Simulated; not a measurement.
**SiO2 (P3_221): O_i (8-fold void), q = −2**

Wanted: the geometry of O_i (8-fold void) at charge −2 in SiO2 (P3_221), and the states that it brings. We take a cell of 72 host atoms with 1 O put in.

Main program and level: unnamed code; plane-wave PAW DFT, PBEsol; relaxation and single points of a defect supercell at fixed charge in a uniform background.

### Step 1. Starting point

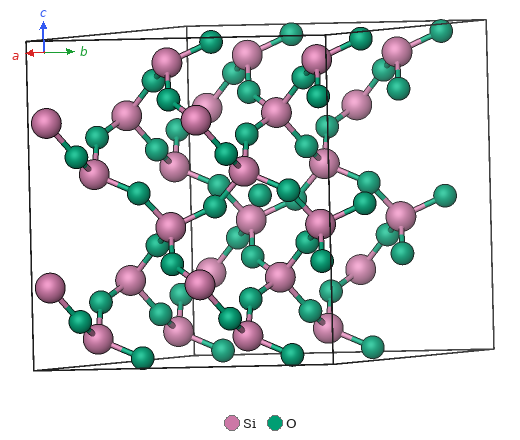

The starting structure, seen slightly off an axis (silicon pink, oxygen teal). Some periodic images of atoms are drawn too.

The cell holds 73 atoms: 24 Si and 49 O. Its edges and angles: a = 9.896 Å, b = 9.896 Å, c = 10.882 Å, α = 90.0°, β = 90.0°, γ = 120.0°. It derives from SiO2 (space group P3_221). Nearest the centre at fractional (1.000, 0.174, 0.417): O73 at 0.00 Å, O53 at 2.28 Å, O4 at 2.28 Å, O59 at 2.28 Å, O7 at 2.28 Å, O15 at 2.39 Å, O45 at 2.39 Å, Si11 at 2.48 Å. The cell carries charge −2.

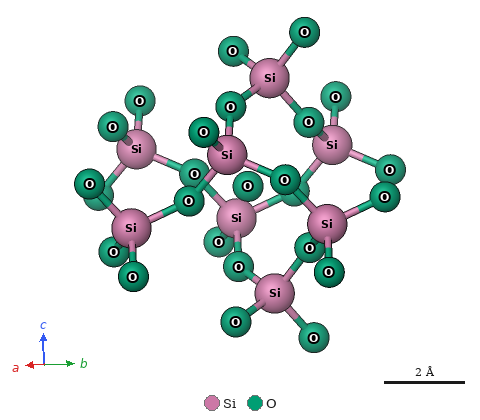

The atoms within 5 Å of the centre.

Structure file:

```xyz
73
Lattice="9.8960 0.0000 0.0000 -4.9480 8.5702 0.0000 0.0000 0.0000 10.8825" Properties=species:S:1:pos:R:3 pbc="T T T"
Si   -1.1637    2.0156    1.8137
Si    1.3103    2.2695    0.0000
Si    2.3274    0.0000    3.6275
O    -1.0931    3.1412    2.9807
O     0.7930    3.6611    4.7945
O     0.3002    1.7678    1.1670
O     1.3809    1.1438    4.2742
O     2.7742    2.5173    0.6467
O     3.2670    0.6239    2.4605
Si   -1.1637    2.0156    7.2550
Si    1.3103    2.2695    5.4412
Si    2.3274    0.0000    9.0687
O    -1.0931    3.1412    8.4220
O     0.7930    3.6611   10.2357
O     0.3002    1.7678    6.6082
O     1.3809    1.1438    9.7155
O     2.7742    2.5173    6.0880
O     3.2670    0.6239    7.9017
Si   -3.6377    6.3007    1.8137
Si   -1.1637    6.5546    0.0000
Si   -0.1466    4.2851    3.6275
O    -3.5671    7.4263    2.9807
O    -1.6810    7.9462    4.7945
O    -2.1738    6.0529    1.1670
O    -1.0931    5.4289    4.2742
O     0.3002    6.8024    0.6467
O     0.7930    4.9090    2.4605
Si   -3.6377    6.3007    7.2550
Si   -1.1637    6.5546    5.4412
Si   -0.1466    4.2851    9.0687
O    -3.5671    7.4263    8.4220
O    -1.6810    7.9462   10.2357
O    -2.1738    6.0529    6.6082
O    -1.0931    5.4289    9.7155
O     0.3002    6.8024    6.0880
O     0.7930    4.9090    7.9017
Si    3.7843    2.0156    1.8137
Si    6.2583    2.2695    0.0000
Si    7.2754    0.0000    3.6275
O     3.8549    3.1412    2.9807
O     5.7410    3.6611    4.7945
O     5.2481    1.7678    1.1670
O     6.3288    1.1438    4.2742
O     7.7221    2.5173    0.6467
O     8.2149    0.6239    2.4605
Si    3.7843    2.0156    7.2550
Si    6.2583    2.2695    5.4412
Si    7.2754    0.0000    9.0687
O     3.8549    3.1412    8.4220
O     5.7410    3.6611   10.2357
O     5.2481    1.7678    6.6082
O     6.3288    1.1438    9.7155
O     7.7221    2.5173    6.0880
O     8.2149    0.6239    7.9017
Si    1.3103    6.3007    1.8137
Si    3.7843    6.5546    0.0000
Si    4.8014    4.2851    3.6275
O     1.3809    7.4263    2.9807
O     3.2670    7.9462    4.7945
O     2.7742    6.0529    1.1670
O     3.8549    5.4289    4.2742
O     5.2481    6.8024    0.6467
O     5.7410    4.9090    2.4605
Si    1.3103    6.3007    7.2550
Si    3.7843    6.5546    5.4412
Si    4.8014    4.2851    9.0687
O     1.3809    7.4263    8.4220
O     3.2670    7.9462   10.2357
O     2.7742    6.0529    6.6082
O     3.8549    5.4289    9.7155
O     5.2481    6.8024    6.0880
O     5.7410    4.9090    7.9017
O     9.0362    1.4891    4.5344
```

Screening for the image-charge correction: ε∞ = (2.49, 2.49, 2.52), ε0 = (4.62, 4.62, 4.85), from a response run on this crystal (DFPT, PBEsol) at that run's own cell.

The cell's shortest repeat is 9.9 Å.

The run is spin-polarised, with the moment locked to 2 μB.

### Step 2. Relaxation, PBEsol

Each atom starts 0.05 Å or so off its site in a random direction: a symmetric start keeps its symmetry, and would miss off-centre moves and Jahn–Teller distortions. Forces are taken at one point at (¼, ¼, ¼). The cell holds 2 electrons more than the neutral one, with a uniform background that keeps it neutral on the whole. The moment is locked at 2 μB to get this spin state; other moments, where tried, are runs of their own.

qm2_M2.relax/input.yaml

```yaml
crystal:
  lattice:
    - [4.94798667, 0.0, 0.0]
    - [-2.47399333, 4.28508215, 0.0]
    - [0.0, 0.0, 5.44123921]
  atoms:
    - { symbol: Si, position: [0.0, 0.47037431, 0.33333333] }
    - { symbol: Si, position: [0.52962569, 0.52962569, 0.0] }
    - { symbol: Si, position: [0.47037431, 0.0, 0.66666667] }
    - { symbol: O, position: [0.1456078, 0.73306497, 0.54780649] }
    - { symbol: O, position: [0.58745717, 0.8543922, 0.88113982] }
    - { symbol: O, position: [0.26693503, 0.41254283, 0.21447315] }
    - { symbol: O, position: [0.41254283, 0.26693503, 0.78552685] }
    - { symbol: O, position: [0.8543922, 0.58745717, 0.11886018] }
    - { symbol: O, position: [0.73306497, 0.1456078, 0.45219351] }
  supercell: [2, 2, 2]
  defects:
    - { interstitial: { symbol: O, position: [1.0, 0.173757, 0.416667] } }
total_charge: -2
basis:
  ecutwfc: 420
  xc_grid: 2
hamiltonian:
  xc: pbesol
kpoints:
  mp_grid: { grid: [1, 1, 1], shift: [0.25, 0.25, 0.25] }
magnetization:
  spin_polarized: true
  initial_magnetization: 2
  spin_locking: { lock_magnetization: hard }
scf:
  occupations: { method: fixed }
  max_iter: 80
output:
  forces: true
  charged_corrections: { epsilon: [2.49, 2.49, 2.52], static_epsilon: [4.62, 4.62, 4.85] }
relax:
  f_tol: 0.02
  max_steps: 80
  random_displacement: { amplitude: 0.05, seed: 793 }
checkpoint:
  write: "../qm2_M2.relax.run"
  compress: false
  write_wavefunctions: true
  write_every: 100000
```

On the command line:

```
> dft run input.yaml --threads 8 --pin off --max-ram 22609MiB --backend cpu --events-out ev --progress --plain --runs-dir out
```

Numbers of over 12 decimals in the logs are rounded to 6 here.

Log:

```text
[... repeated set-up lines and file paths are left out, and long positions are rounded to six places ...]
Engine: dft, aarch64-unknown-linux-gnu
Pseudopotentials: kind: paw
Pseudopotential: Si, paw, valence charge 4, recommended cutoff 420 eV (normal), Si.paw
Pseudopotential: O, paw, valence charge 6, recommended cutoff 420 eV (normal), O.paw
Functional definition: PBEsol
  exchange = pbesol_x
  correlation = pbesol_c
Crystal: 73 atoms, lattice volume = 922.944 Å³
Basis set: ecut = 420 eV, 18049 PW (Γ), exchange–correlation on 144×144×150 points (8 copies of the dense FFT grid, shifted against one another)
Bands: 270, of which v1, the nominal top of the filled ones, is band 196 counted from 1 (195 counted from 0)
Symmetry: 1 space group operations
k-points: 1
Non-local potential: Si, projectors of the file, l = 0: 2, l = 1: 2, l = 2: 2
Non-local potential: O, projectors of the file, l = 0: 2, l = 1: 2, l = 2: 1
PAW form: soft (Blöchl's): semilocal exchange-correlation on the pseudo side does not see the compensation charge
PAW frozen core: Si, regenerated for the run's functional, and the local potential with it (the file was generated under x = pbe(κ = 0.804, μ = 0.219515), c = pbe(β = 0.066725))
PAW frozen core: O, regenerated for the run's functional, and the local potential with it (the file was generated under x = pbe(κ = 0.804, μ = 0.219515), c = pbe(β = 0.066725))
PAW one-centre angular grid: Si, 110 points (default); XC on 64 Gauss nodes
PAW one-centre angular grid: O, 110 points (default); XC on 64 Gauss nodes
Initial density: superposition of atomic densities (chi_scale 0.1, normalization cell, long waves kept (reshape's long-wave potential 0.19 eV rms))
Starting moments: Σ|m| = 2 μB on 73 of 73 sites
Initial wavefunctions: pseudopotential atomic-orbital guess
Functional: x = pbesol(κ = 0.804, μ = 0.123457), c = pbesol(β = 0.046)
SCF iter   1: F=—  HF=-42485.498910 eV  |F-HF|=—  |Δ(HF+E_count)|=         —  Δρ=5.86e-2 (↑5.59e-2 ↓5.86e-2)  dr2=1.06e2  dr2_m=1.11e0  M=2.000 μB ∫|m|=2.003 μB  β_m=0.30  ethr=3.10e-3  ⟨swp⟩=4.0  Hψ=1916  notcnv=0  defer=140
preconditioner: auto → Resta (q_TF=auto, 2.365 Å⁻¹)  ε∞=3.3  [insulator: Δε(μ)=0.106 eV  Ē_g=13.961 eV  n_scr=212 (ndim 8)  ℏωp=21.0 eV  f_vac=0.007  ε∞_Penn≈3.3]
spin=Collinear: Resta preconditioning applied to the charge; magnetization (m = ρ↑ − ρ↓) channel mixes plain (no charge-response kernel on spin).
SCF iter   2: F=—  HF=-42460.959619 eV  |F-HF|=—  |Δ(HF+E_count)|=    2.45e1  Δρ=3.02e-2 (↑2.80e-2 ↓3.02e-2)  dr2=2.55e1  dr2_m=5.61e-1  M=2.000 μB ∫|m|=2.009 μB  β_m=0.43  ethr=3.10e-3  ⟨swp⟩=2.5  Hψ=952  notcnv=0  defer=142
SCF iter   3: F=—  HF=-42455.370637 eV  |F-HF|=—  |Δ(HF+E_count)|=    5.59e0  Δρ=1.30e-2 (↑1.21e-2 ↓1.30e-2)  dr2=2.49e0  dr2_m=1.10e-1  M=2.000 μB ∫|m|=2.053 μB  β_m=0.68  ethr=3.10e-3  ⟨swp⟩=2.5  Hψ=830  notcnv=0  defer=141
SCF iter   4: F=—  HF=-42455.343859 eV  |F-HF|=—  |Δ(HF+E_count)|=   2.68e-2  Δρ=1.89e-3 (↑1.89e-3 ↓1.37e-3)  dr2=9.47e-2  dr2_m=1.33e-3  M=2.000 μB ∫|m|=2.080 μB  β_m=0.65  ethr=6.36e-4  ⟨swp⟩=2.0  Hψ=783  notcnv=0  defer=142
SCF iter   5: F=—  HF=-42455.356929 eV  |F-HF|=—  |Δ(HF+E_count)|=   1.31e-2  Δρ=8.32e-4 (↑6.43e-4 ↓8.32e-4)  dr2=1.83e-2  dr2_m=2.46e-4  M=2.000 μB ∫|m|=2.081 μB  β_m=0.73  ethr=2.42e-5  ⟨swp⟩=3.5  Hψ=785  notcnv=0  defer=144
SCF iter   6: F=—  HF=-42455.371081 eV  |F-HF|=—  |Δ(HF+E_count)|=   1.42e-2  Δρ=2.85e-4 (↑2.85e-4 ↓2.65e-4)  dr2=2.62e-3  dr2_m=2.37e-5  M=2.000 μB ∫|m|=2.082 μB  β_m=0.87  ethr=4.68e-6  ⟨swp⟩=3.0  Hψ=784  notcnv=0  defer=144
SCF iter   7: F=—  HF=-42455.373599 eV  |F-HF|=—  |Δ(HF+E_count)|=   2.52e-3  Δρ=1.50e-4 (↑1.46e-4 ↓1.50e-4)  dr2=5.88e-4  dr2_m=4.82e-6  M=2.000 μB ∫|m|=2.082 μB  β_m=0.74  ethr=6.68e-7  ⟨swp⟩=2.5  Hψ=719  notcnv=0  defer=144
SCF iter   8: F=—  HF=-42455.373667 eV  |F-HF|=—  |Δ(HF+E_count)|=   6.80e-5  Δρ=4.45e-5 (↑2.99e-5 ↓4.45e-5)  dr2=3.14e-5  dr2_m=3.58e-6  M=2.000 μB ∫|m|=2.082 μB  β_m=0.86  ethr=1.50e-7  ⟨swp⟩=2.0  Hψ=740  notcnv=0  defer=144
SCF iter   9: F=—  HF=-42455.373734 eV  |F-HF|=—  |Δ(HF+E_count)|=   6.64e-5  Δρ=2.83e-5 (↑1.07e-5 ↓2.83e-5)  dr2=4.95e-6  dr2_m=1.84e-6  M=2.000 μB ∫|m|=2.082 μB  β_m=0.93  ethr=2.55e-9  ⟨swp⟩=4.5  Hψ=1440  notcnv=0
SCF iter  10: F=—  HF=-42455.373739 eV  |F-HF|=—  |Δ(HF+E_count)|=   5.16e-6  Δρ=2.22e-5 (↑1.19e-5 ↓2.22e-5)  dr2=4.42e-6  dr2_m=9.43e-7  M=2.000 μB ∫|m|=2.082 μB  β_m=0.93  ethr=1.26e-9  ⟨swp⟩=4.0  Hψ=1309  notcnv=0
SCF iter  11: F=—  HF=-42455.373739 eV  |F-HF|=—  |Δ(HF+E_count)|=   6.13e-8  Δρ=1.56e-5 (↑5.30e-6 ↓1.56e-5)  dr2=1.28e-6  dr2_m=5.49e-7  M=2.000 μB ∫|m|=2.082 μB  β_m=0.97  ethr=1.13e-9  ⟨swp⟩=3.5  Hψ=1247  notcnv=0
SCF iter  12: F=-42455.373740 eV  HF=-42455.373740 eV  |F-HF|=1.91e-7  |Δ(HF+E_count)|=   8.85e-7  Δρ=6.59e-6 (↑3.99e-6 ↓6.59e-6)  dr2=4.49e-7  dr2_m=7.43e-8  M=2.000 μB ∫|m|=2.082 μB  ethr=3.28e-10  ⟨swp⟩=4.0  Hψ=1240  notcnv=0
SCF 1 converged in 12 iterations: F = -42455.373740 eV  dr2 = 4.49e-7
  greatest PAW one-centre occupation: 0.884 electrons in one spin orbital (limit 2), on the O atom at site 72 (counted from 0), in its partial waves of l = 0
relax step   1: F+E_penalty+E_count = -42455.37373961 eV  Δ(F+E_penalty+E_count) = +0.000e0 eV  max|allowed force component| = 4.227e0 eV/Å  Δτ_max = 0.0000 Å  (12 SCF iters, dr2 threshold 1.00e-5 eV, accepted)
[... the SCF cycles and remarks between the steps are left out from here to the last step ...]
relax step   2: F+E_penalty+E_count = -42457.85178278 eV  Δ(F+E_penalty+E_count) = -2.478e0 eV  max|allowed force component| = 2.947e0 eV/Å  Δτ_max = 0.0816 Å  (8 SCF iters, dr2 threshold 1.00e-4 eV, accepted)
relax step   3: F+E_penalty+E_count = -42460.01888975 eV  Δ(F+E_penalty+E_count) = -2.167e0 eV  max|allowed force component| = 1.373e0 eV/Å  Δτ_max = 0.1947 Å  (9 SCF iters, dr2 threshold 1.00e-4 eV, accepted)
relax step   4: F+E_penalty+E_count = -42460.55504331 eV  Δ(F+E_penalty+E_count) = -5.362e-1 eV  max|allowed force component| = 5.649e-1 eV/Å  Δτ_max = 0.2000 Å  (8 SCF iters, dr2 threshold 1.00e-4 eV, accepted)
relax step   5: F+E_penalty+E_count = -42460.63377288 eV  Δ(F+E_penalty+E_count) = -7.873e-2 eV  max|allowed force component| = 6.054e-1 eV/Å  Δτ_max = 0.0807 Å  (8 SCF iters, dr2 threshold 5.40e-5 eV, accepted)
relax step   6: F+E_penalty+E_count = -42460.73828845 eV  Δ(F+E_penalty+E_count) = -1.045e-1 eV  max|allowed force component| = 4.692e-1 eV/Å  Δτ_max = 0.2000 Å  (8 SCF iters, dr2 threshold 6.20e-5 eV, accepted)
[...]
relax step  18: F+E_penalty+E_count = -42461.33781580 eV  Δ(F+E_penalty+E_count) = -7.834e-2 eV  max|allowed force component| = 4.944e-1 eV/Å  Δτ_max = 0.1955 Å  (7 SCF iters, dr2 threshold 6.19e-5 eV, accepted)
relax step  19: F+E_penalty+E_count = -42461.39753416 eV  Δ(F+E_penalty+E_count) = -5.972e-2 eV  max|allowed force component| = 5.892e-1 eV/Å  Δτ_max = 0.1298 Å  (7 SCF iters, dr2 threshold 1.00e-4 eV, accepted)
relax step  20: F+E_penalty+E_count = -42461.42756885 eV  Δ(F+E_penalty+E_count) = -3.003e-2 eV  max|allowed force component| = 1.663e-1 eV/Å  Δτ_max = 0.0658 Å  (6 SCF iters, dr2 threshold 1.00e-4 eV, accepted)
relax step  21: F+E_penalty+E_count = -42461.43003487 eV  Δ(F+E_penalty+E_count) = -2.466e-3 eV  max|allowed force component| = 1.391e-1 eV/Å  Δτ_max = 0.0689 Å  (7 SCF iters, dr2 threshold 2.20e-6 eV, accepted)
relax step  22: F+E_penalty+E_count = -42461.43362328 eV  Δ(F+E_penalty+E_count) = -3.588e-3 eV  max|allowed force component| = 5.088e-2 eV/Å  Δτ_max = 0.0616 Å  (7 SCF iters, dr2 threshold 1.54e-6 eV, accepted)
relax step  23: F+E_penalty+E_count = -42461.43399345 eV  Δ(F+E_penalty+E_count) = -3.702e-4 eV  max|allowed force component| = 2.720e-2 eV/Å  Δτ_max = 0.0140 Å  (7 SCF iters, accepted)
SCF iter   1: F=—  HF=-42461.435170 eV  |F-HF|=—  |Δ(HF+E_count)|=         —  Δρ=2.75e-4 (↑1.56e-4 ↓2.75e-4)  dr2=3.34e-4  dr2_m=2.29e-4  M=2.000 μB ∫|m|=2.076 μB  β_m=0.30  ethr=8.48e-7  ⟨swp⟩=4.5  Hψ=1070  notcnv=0  defer=144
SCF iter   2: F=—  HF=-42461.435215 eV  |F-HF|=—  |Δ(HF+E_count)|=   4.58e-5  Δρ=1.95e-4 (↑1.15e-4 ↓1.95e-4)  dr2=1.75e-4  dr2_m=1.21e-4  M=2.000 μB ∫|m|=2.076 μB  β_m=0.65  ethr=8.51e-8  ⟨swp⟩=2.0  Hψ=705  notcnv=0  defer=138
SCF iter   3: F=—  HF=-42461.435284 eV  |F-HF|=—  |Δ(HF+E_count)|=   6.82e-5  Δρ=3.36e-5 (↑1.75e-5 ↓3.36e-5)  dr2=1.81e-5  dr2_m=1.17e-6  M=2.000 μB ∫|m|=2.076 μB  β_m=0.56  ethr=4.46e-8  ⟨swp⟩=2.0  Hψ=788  notcnv=0  defer=138
SCF iter   4: F=—  HF=-42461.434105 eV  |F-HF|=—  |Δ(HF+E_count)|=   1.18e-3  Δρ=9.61e-6 (↑9.33e-6 ↓9.61e-6)  dr2=1.47e-6  dr2_m=8.71e-8  M=2.000 μB ∫|m|=2.076 μB  β_m=0.68  ethr=4.61e-9  ⟨swp⟩=2.5  Hψ=750  notcnv=0  defer=138
SCF iter   5: F=—  HF=-42461.434105 eV  |F-HF|=—  |Δ(HF+E_count)|=   3.23e-8  Δρ=5.15e-6 (↑3.21e-6 ↓5.15e-6)  dr2=4.39e-7  dr2_m=3.96e-8  M=2.000 μB ∫|m|=2.076 μB  β_m=0.64  ethr=3.76e-10  ⟨swp⟩=2.0  Hψ=782  notcnv=0  defer=138
SCF iter   6: F=-42461.434105 eV  HF=-42461.434105 eV  |F-HF|=8.00e-10  |Δ(HF+E_count)|=   1.16e-8  Δρ=1.17e-6 (↑1.17e-6 ↓1.03e-6)  dr2=3.13e-8  dr2_m=8.62e-10  M=2.000 μB ∫|m|=2.076 μB  ethr=2.55e-11  ⟨swp⟩=3.0  Hψ=1696  notcnv=0
SCF 24 converged in 6 iterations: F = -42461.434105 eV  dr2 = 3.13e-8
relax step  24: F+E_penalty+E_count = -42461.43410459 eV  Δ(F+E_penalty+E_count) = -1.111e-4 eV  max|allowed force component| = 4.345e-3 eV/Å  Δτ_max = 0.0069 Å  (6 SCF iters, accepted)
NSCF: frozen V_eff on 1 k-points
the band table was solved once a step of the walk had ended and its energy, with any forces and stress, was formed, with the checks that follow a solve (2904 applications of the Hamiltonian). They found nothing against the state; [...]
SCF converged after 6 iterations
Stability checked in part: among states of this total moment the steps that led to this state did not find it unstable. No probe was made; neither looks for a lower state of another moment (fixed_total_moment; see scf.lower_state_search)
Magnetization: 2.0000 μB (197.0000 up, 195.0000 down)
Absolute magnetization: 2.0773 μB (∫|ρ↑−ρ↓|, with the PAW one-centre terms)
Spin contamination: 0.0032 ħ² per cell (⟨S²⟩ above its minimum at these occupations)
Per-site moments (μB) at R_I (Å): [(0.00204313, 0.668096), (0.00200451, 0.667279), (0.00138856, 0.658165), [... 70 left out ...]
Free energy (F): -42461.434105 eV
Harris-Foulkes:  -42461.434105 eV  (|F-HF|=8.00e-10)
Internal energy: -42461.434105 eV  (E = F + TS)
E sigma→0 (E₀):  -42461.434105 eV
Fermi energy:    6.808045 (↑ 8.812540, ↓ 3.012017) eV
--- Per-component energies (eV) ---
  E_band       = -1685.022419
  E_kinetic    = 9819.303877
  E_local      = -23933.984914  (includes V_loc(G=0)·N_el)
  E_nonlocal   = 2954.356645
  E_hartree    = 8555.067390
  E_xc         = -4927.536528
  E_vxc        = -5764.659207  (∫ρ·V_xc dr)
  E_paw        = -19491.934370  (= ΣΔE_a)
  E_vpaw       = -1870.300012  (= ΣTr[D̂ρ^β])
  E_aug_tail   = 0.126365  (compensation charges beyond the density's cutoff)
  E_ewald      = -15439.319134
  E_core_change = 2.486563  (= ΣΔE_core)
  E_smearing   = -0.000000  (= −TS)
  E_closure    = -0.000000  (closes the sum)
  E_deformation_potential = -23.604630  (in the stress; not in F)
  Σ components = -42461.434105   (vs F -42461.434105, Δ=0.00e0)
--- Forces (eV/Å), atoms counted from 1 ---
  atom   1  Si    -0.00008432    -0.00015315    -0.00066285
  atom   2  Si    -0.00065154     0.00120202    -0.00063214
  [... 1 atom left out ...]
  atom   4  O      0.00061660     0.00053178     0.00090330
  atom   5  O      0.00005164    -0.00130950     0.00060521
  [... 1 atom left out ...]
  atom   7  O     -0.00026669     0.00091651    -0.00032299
  [... 3 atoms left out ...]
  atom  11  Si     0.00434433     0.00030850    -0.00300726
  [... 3 atoms left out ...]
  atom  15  O      0.00128836     0.00101237     0.00066774
  [... 23 atoms left out ...]
  atom  39  Si    -0.00059682    -0.00008810    -0.00014704
  [... 5 atoms left out ...]
  atom  45  O     -0.00008887    -0.00001397    -0.00055026
  [... 7 atoms left out ...]
  atom  53  O     -0.00274521     0.00026203    -0.00079095
  [... 5 atoms left out ...]
  atom  59  O      0.00015587    -0.00015408    -0.00071627
  [... 13 atoms left out ...]
  atom  73  O     -0.00040620     0.00090547    -0.00041171
  max |Σ_I F_I| component: 8.72e-5 eV/Å
--- Charged-cell corrections in eV (Makov–Payne, q = -2.000 e, ε = [4.620, 4.620, 4.850]) ---
  F (periodic)     = -42461.434105  (uncorrected; the corrections below are reported, never added to it)
  E_corr1          = +1.789427  (monopole, q²α_M/2ε̄L, of the cell on which ε is isotropic)
  F Makov-Payne    = -42459.644678  (F + E_corr1; no measured alignment; for a localised charge, not one spread in a band: unchecked)
  no potential alignment in this run, which stands beside a crystal: run the host's input off dft write-host-input, and read the two finished runs by dft place-levels (neither reads a slab, a wire or a sheet, whose cell leaves a vacuum)
--- Band table (eV) ---
  k-point 0 ↑: bands = ["-16.7728", "-16.6340", "-16.6134", "-16.5594", [... 262 left out ...] "14.1099", "14.1410", "14.1946", "14.2722"]
  k-point 0 ↓: bands = ["-16.7458", "-16.6058", "-16.5713", "-16.5251", [... 262 left out ...] "14.1619", "14.1966", "14.2461", "14.3255"]
--- Relaxed structure (24 steps of the walk, 23 accepted, 0 SCFs on fresh bases) ---
  F+E_penalty+E_count = -42461.43410459 eV   max|allowed force component| = 4.345e-3 eV/Å
  atoms:
    - { symbol: Si, position: [-0.002198, 0.236218, 0.165555] }
    - { symbol: Si, position: [0.260408, 0.263425, -0.003624] }
    [... 1 atom left out ...]
    - { symbol: O, position: [0.072506, 0.368404, 0.271631] }
    - { symbol: O, position: [0.290450, 0.424465, 0.440599] }
    [... 1 atom left out ...]
    - { symbol: O, position: [0.229428, 0.154221, 0.371139] }
    [... 3 atoms left out ...]
    - { symbol: Si, position: [0.251725, 0.255571, 0.501777] }
    [... 3 atoms left out ...]
    - { symbol: O, position: [0.215672, 0.300375, 0.655730] }
    [... 23 atoms left out ...]
    - { symbol: Si, position: [0.732145, -0.002230, 0.332062] }
    [... 5 atoms left out ...]
    - { symbol: O, position: [0.865225, 0.073498, 0.225819] }
    [... 7 atoms left out ...]
    - { symbol: O, position: [0.936146, 0.302443, 0.561797] }
    [... 5 atoms left out ...]
    - { symbol: O, position: [0.781603, 0.912401, 0.434849] }
    [... 13 atoms left out ...]
    - { symbol: O, position: [0.062798, 0.131798, 0.544033] }
```

It took 11 min on 8 threads of Arm Neoverse V2, shared host; peak memory 2.8 GiB; 46 min of CPU time.

[end of part 1 of 2]

[Logs are printed without paths, hosts, clocks, repeated set-up lines and the standing remarks that a program may print on its own settings, such as how far it seeks lower states.]

[Hosts, paths, dates, database ids (printed as entryN), source tags and the programs' standing remarks are cut or masked in the printed files.]

[A defect's name tells the site on which it was built; relaxed atoms can leave that site.]

[For some hosts the program warned that the k-mesh of the response run may be too coarse for force constants and the static dielectric constant; such warnings are not shown here.]
